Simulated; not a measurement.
# Single-point calculation, with input and output: Al₂GaP

The run: single-point calculation of Al₂GaP (interface cell, 12 atoms in the cell). Method and program: DFT, PBE, plane waves, PAW, no spin polarisation.

The structure derives from a Materials Project entry. Figures and captions count atoms from 1; the log counts them from 0 in places.

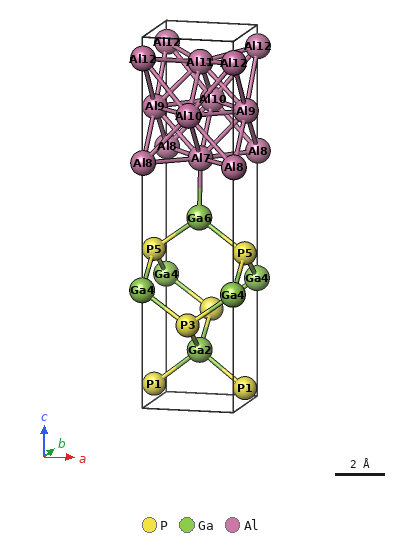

*The input geometry (ball-and-stick view of the cell of the calculation, seen slightly off an axis; atoms are numbered from 1 in the order of the input).*

**Input**
```yaml
crystal:
  lattice:
    - [3.8927055297, 0.0, 0.0]
    - [0.0, 3.8927055297, 0.0]
    - [0.0, 0.0, 15.6398799546]
  atoms:
    - { symbol: P, position: [-0.0022876765, 0.5, 0.0436234597] }
    - { symbol: Ga, position: [-0.5017569683, -0.5, 0.1409019135] }
    - { symbol: P, position: [-0.503483948, 0.0, 0.2291934208] }
    - { symbol: Ga, position: [-1.0035517877, -1.0, 0.3176266863] }
    - { symbol: P, position: [-1.0051379491, -0.5, 0.4069944697] }
    - { symbol: Ga, position: [-1.5058523271, -1.5, 0.4972474326] }
    - { symbol: Al, position: [-1.492013316, -1.5, 0.6575393717] }
    - { symbol: Al, position: [-0.9922838488, -1.0, 0.6609782722] }
    - { symbol: Al, position: [-1.9922405926, -1.5, 0.7908733615] }
    - { symbol: Al, position: [-1.49178781, -1.0, 0.7939287488] }
    - { symbol: Al, position: [-2.4934070475, -1.5, 0.9172970541] }
    - { symbol: Al, position: [-1.9930858421, -1.0, 0.9425334191] }
basis:
  ecutwfc: 420
kpoints:
  mp_grid: { grid: [9, 9, 2] }
hamiltonian:
  xc: pbe
scf:
  occupations: { method: gaussian, width: 0.1 }
  convergence: { dr2_threshold: 1.0e-05 }
output:
  forces: true
  eigenvalues: true
  stress: true
```

Run on 4 threads of Intel Xeon @ 2.50GHz (Skylake/Cascade Lake), 32 GiB of memory available, shared host.

Launched with:
```bash
dft run input.yaml --threads 4 --pin off --max-ram 8192MiB --backend cpu --events-out ev --progress --plain --runs-dir out
```

**What the program printed**
```
Warning: scf.convergence.dr2_threshold = 1e-5 eV is looser than this run's default, which is 1e-7 eV or tighter. The error in the forces grows as the threshold's square root, so leave the key out unless less accurate forces are enough
Warning: output.stress: scf.convergence.dr2_threshold = 1e-5 eV is looser than the 1.2e-9 eV advised for a printed stress (1e-10 eV for each atom of the cell: 12). What an SCF threshold leaves in a stress goes as its square root, and in the free energy as the threshold itself, and one threshold admits the most on a small cell: of the crystals measured, under no hybrid functional and no lock of the moments, on runs that ended without the residual-converged pass, on stresses that held no estimate of that error, the worst erred by over 100 MPa in a component at 1e-7 eV an atom and by under 5 at 1e-10. Set scf.convergence.dr2_threshold to 1.2e-9 eV or tighter. The threshold is an SCF's pass mark: one that does not reach it within its budget of iterations ends unconverged, or closes short of it on a stop that the run arms, and scf.convergence.dr2_threshold's page says what that costs each kind of run
Engine: dft, x86_64-unknown-linux-gnu
Pseudopotentials: kind: paw
Pseudopotential: P, paw, valence charge 5, recommended cutoff 420 eV (normal), P.paw
Pseudopotential: Ga, paw, valence charge 13, recommended cutoff 420 eV (normal), Ga.paw
Pseudopotential: Al, paw, valence charge 3, recommended cutoff 420 eV (normal), Al.paw
Functional definition: PBE
  parameter kappa = 0.804
  parameter beta = 0.06672455060314922
  exchange = pbe_x(kappa = kappa, mu = beta*pi^2/3)
  correlation = pbe_c(beta = beta)
Crystal: 12 atoms, lattice volume = 236.994 Å³
Basis set: ecut = 420 eV, 4661 PW (Γ), exchange–correlation on 54×54×216 points (8 copies of the dense FFT grid, shifted against one another)
Bands: 48, of which v1, the nominal top of the filled ones, is band 36 counted from 1 (35 counted from 0)
Symmetry: 2 space group operations
Space group: Pm (ITA 6), of the structure as read, at distance tolerance 6.2e-5 Å
k-points: 50 of 162 (time reversal used)
Non-local potential: P, projectors of the file, l = 0: 2, l = 1: 2, l = 2: 2
Non-local potential: Ga, projectors of the file, l = 0: 2, l = 1: 2, l = 2: 3, l = 3: 1
Non-local potential: Al, projectors of the file, l = 0: 2, l = 1: 2, l = 2: 1
PAW form: soft (Blöchl's): semilocal exchange-correlation on the pseudo side does not see the compensation charge
PAW one-centre angular grid: P, 110 points (default); XC on 64 Gauss nodes
PAW one-centre angular grid: Ga, 590 points (default); XC on 64 Gauss nodes
PAW one-centre angular grid: Al, 110 points (default); XC on 64 Gauss nodes
Initial density: superposition of atomic densities (neutral atoms: chi_scale 0, normalization atom), corrected by the library's trained network
Initial wavefunctions: pseudopotential atomic-orbital guess
Functional: x = pbe(κ = 0.804, μ = 0.2195149727645171), c = pbe(β = 0.06672455060314922)
SCF iter   1: F=—  HF=-16841.763982 eV  |F-HF|=—  |Δ(HF+E_count)|=         —  Δρ=2.06e-3  dr2=4.37e-2  ethr=1.77e-3  ⟨swp⟩=8.9  Hψ=11706  notcnv=0  defer=15
preconditioner: auto → Kerker (q_TF=auto, 2.237 Å⁻¹)  [metal: Δε(μ)=0.022 eV  Ē_g=11.629 eV  σ=0.100 eV  W_gap=0.13  n_scr=38 (ndim 8)  ℏωp=20.5 eV  f_vac=0.000  D(μ)=2.85/eV (n_scr^D=6)]
SCF iter   2: F=—  HF=-16841.758170 eV  |F-HF|=—  |Δ(HF+E_count)|=   5.81e-3  Δρ=1.46e-3  dr2=1.89e-2  ethr=6.06e-5  ⟨swp⟩=2.1  Hψ=4437  notcnv=0  defer=18
SCF iter   3: F=—  HF=-16841.758082 eV  |F-HF|=—  |Δ(HF+E_count)|=   8.80e-5  Δρ=9.38e-4  dr2=2.56e-3  ethr=2.62e-5  ⟨swp⟩=2.0  Hψ=3684  notcnv=0  defer=18
SCF iter   4: F=—  HF=-16841.756311 eV  |F-HF|=—  |Δ(HF+E_count)|=   1.77e-3  Δρ=2.44e-4  dr2=3.40e-4  ethr=3.55e-6  ⟨swp⟩=2.1  Hψ=3770  notcnv=0  defer=18
SCF iter   5: F=—  HF=-16841.756330 eV  |F-HF|=—  |Δ(HF+E_count)|=   1.86e-5  Δρ=1.37e-4  dr2=8.42e-5  ethr=4.72e-7  ⟨swp⟩=2.2  Hψ=3335  notcnv=0  defer=18
SCF iter   6: F=—  HF=-16841.756356 eV  |F-HF|=—  |Δ(HF+E_count)|=   2.60e-5  Δρ=4.19e-5  dr2=2.07e-5  ethr=1.17e-7  ⟨swp⟩=2.2  Hψ=3385  notcnv=0  defer=18
SCF iter   7: F=-16841.756350 eV  HF=-16841.756359 eV  |F-HF|=9.48e-6  |Δ(HF+E_count)|=   3.35e-6  Δρ=3.95e-5  dr2=8.06e-6  ethr=1.39e-8  ⟨swp⟩=12.3  Hψ=12282  notcnv=0
SCF 1 converged in 7 iterations: F = -16841.756350 eV  dr2 = 8.06e-6
  greatest PAW one-centre occupation: 0.995 electrons in one spin orbital (limit 2), on the Ga atom at site 5 (counted from 0), in its partial waves of l = 2
```

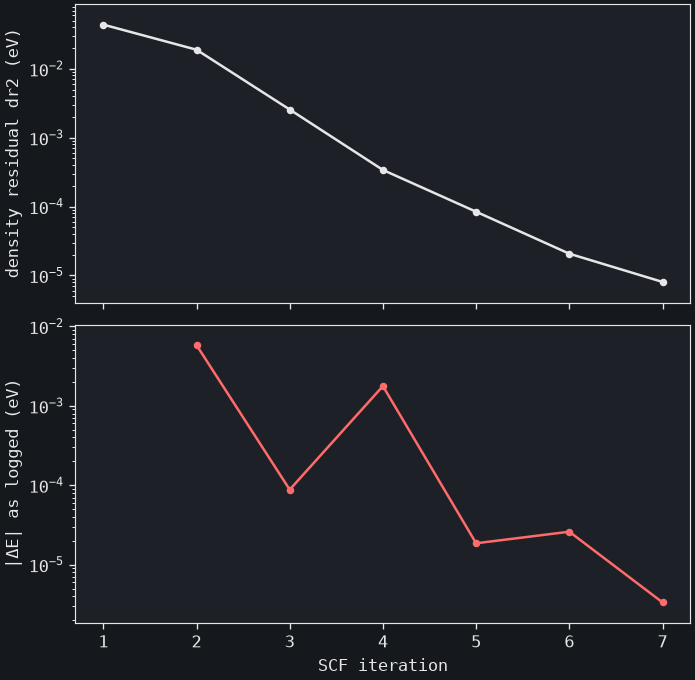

*Convergence of the self-consistent field: density residual dr2 and size of the energy change against the SCF iteration.*

The residual falls at every step.

```
SCF converged after 7 iterations
Free energy (F): -16841.756350 eV
Harris-Foulkes:  -16841.756359 eV  (|F-HF|=9.48e-6)
Internal energy: -16841.741241 eV  (E = F + TS)
E sigma→0 (E₀):  -16841.748795 eV
Entropy (-TS):   -0.015108 eV (-1.259 meV/atom)
Fermi energy:    7.004303 eV
--- Per-component energies (eV) ---
  E_band       = -160.017412
  E_kinetic    = 689.284636
  E_local      = -10077.588782  (includes V_loc(G=0)·N_el)
  E_nonlocal   = 1436.346851
  E_hartree    = 4796.158150
  E_xc         = -627.685110
  E_vxc        = -526.459612  (∫ρ·V_xc dr)
  E_paw        = -10476.102261  (= ΣΔE_a)
  E_vpaw       = -1273.917219  (= ΣTr[D̂ρ^β])
  E_aug_tail   = -0.000324  (compensation charges beyond the density's cutoff)
  E_ewald      = -2582.154401
  E_smearing   = -0.015108  (= −TS)
  E_closure    = -0.000000  (closes the sum)
  Σ components = -16841.756350   (vs F -16841.756350, Δ=0.00e0)
--- Forces (eV/Å), atoms counted from 1 ---
  atom   1  P     -0.00092655     0.00000000     0.00620434
  atom   2  Ga     0.00000009     0.00000000    -0.00179508
  atom   3  P     -0.00003586     0.00000000     0.00101408
  atom   4  Ga     0.00010190     0.00000000     0.00038714
  atom   5  P     -0.00006865     0.00000000    -0.00179488
  atom   6  Ga    -0.00094888     0.00000000    -0.00067262
  atom   7  Al     0.00087260     0.00000000     0.00492174
  atom   8  Al    -0.00001292     0.00000000    -0.00042717
  atom   9  Al     0.00001807     0.00000000     0.00057608
  atom  10  Al     0.00025088     0.00000000    -0.00089920
  atom  11  Al     0.00002308     0.00000000    -0.00493711
  atom  12  Al     0.00072705     0.00000000    -0.00073512
  max |Σ_I F_I| component: 1.84e-3 eV/Å
--- Stress (GPa, compression-positive) ---
        0.279826       0.000000       0.045557
        0.000000       0.322469       0.000000
        0.045557       0.000000       0.051657
  P = ⅓ Tr σ = 0.2180 GPa (2.180 kbar)
--- Band table (eV; the first three rows and the last of 50) ---
  k-point 0: bands = ["-8.2506", "-8.1883", "-8.1613", "-8.1587", "-8.1252", "-8.1164", "-8.1106", "-8.0864", "-8.0822", "-8.0793", "-8.0633", "-7.9774", "-7.9723", "-7.9445", "-7.9354", "-5.6530", "-5.0540", "-4.1047", "-3.3037", "-1.5544", "0.4085", "0.6564", "3.5411", "3.6138", "3.9229", "3.9778", "4.4514", "4.4763", "5.1672", "5.2153", "5.7078", "5.7238", "6.3284", "6.5410", "6.9965", "7.1975", "7.2381", "7.4570", "7.8347", "8.1731", "8.5983", "8.6932", "9.3189", "9.3510", "9.6267", "9.8665", "9.9367", "10.4536"]
  k-point 1: bands = ["-8.2506", "-8.1883", "-8.1613", "-8.1587", "-8.1252", "-8.1164", "-8.1106", "-8.0864", "-8.0822", "-8.0793", "-8.0633", "-7.9774", "-7.9723", "-7.9445", "-7.9354", "-5.6509", "-5.0654", "-4.0534", "-3.3861", "-1.3555", "-0.2798", "1.8685", "2.0655", "3.9291", "3.9828", "4.4188", "4.4525", "5.0128", "5.3211", "5.3330", "5.4767", "5.5253", "5.6089", "6.5267", "6.7545", "7.3215", "7.5358", "7.7073", "7.8564", "8.4311", "8.4926", "8.5689", "9.2111", "9.3223", "9.5118", "9.6634", "9.9343", "10.5936"]
  k-point 2: bands = ["-8.2481", "-8.1885", "-8.1625", "-8.1605", "-8.1259", "-8.1216", "-8.1073", "-8.0847", "-8.0804", "-8.0783", "-8.0646", "-7.9782", "-7.9736", "-7.9443", "-7.9351", "-5.5611", "-4.9754", "-4.0349", "-3.2051", "-1.4599", "0.4653", "0.6718", "3.1748", "3.3180", "3.4546", "3.9961", "4.0970", "4.3921", "4.5156", "5.0753", "5.2475", "5.7429", "6.2640", "6.5871", "6.8732", "7.3022", "7.3551", "8.0224", "8.4077", "8.5745", "8.7402", "9.2824", "9.3135", "9.4919", "9.6834", "9.8917", "10.1555", "10.6555"]
  k-point 49: bands = ["-8.2648", "-8.2268", "-8.1780", "-8.1221", "-8.1192", "-8.1135", "-8.0987", "-8.0975", "-8.0780", "-8.0633", "-8.0289", "-7.9968", "-7.9801", "-7.9794", "-7.9018", "-3.5312", "-3.1945", "-3.0707", "-0.2249", "-0.0530", "0.1339", "0.5862", "1.0634", "1.2926", "1.5558", "2.0186", "2.2167", "2.6292", "3.0709", "3.1915", "3.3763", "3.5628", "3.7009", "4.2339", "4.8976", "5.0230", "5.9458", "6.7808", "7.0381", "7.3058", "7.8568", "8.7765", "8.9062", "9.1928", "9.7003", "9.9440", "10.6257", "11.5247"]
```

**Results in brief**

```json
{"quantity": "outcome", "value": "converged"}
{"quantity": "electrons treated", "value": "72"}
{"quantity": "free energy", "value": "−16841.7563 eV"}
{"quantity": "Fermi energy", "value": "7.004 eV"}
{"quantity": "gap on the k-point mesh", "value": "none (metallic)"}
{"quantity": "largest force (length of the vector)", "value": "0.006 eV/Å"}
{"quantity": "wall time", "value": "15 s (CPU time 59 s)"}
{"quantity": "peak memory", "value": "0.85 GiB"}
```

**Notes**

Settings chosen away from the usual ones: scf.convergence.dr2_threshold set to 1e-05. These settings are looser than, or depart from, a standard set-up, so the numbers are not reference values for this system. Warnings of the run: the SCF threshold is loose for the printed forces; the SCF threshold is looser than advised for the printed stress.
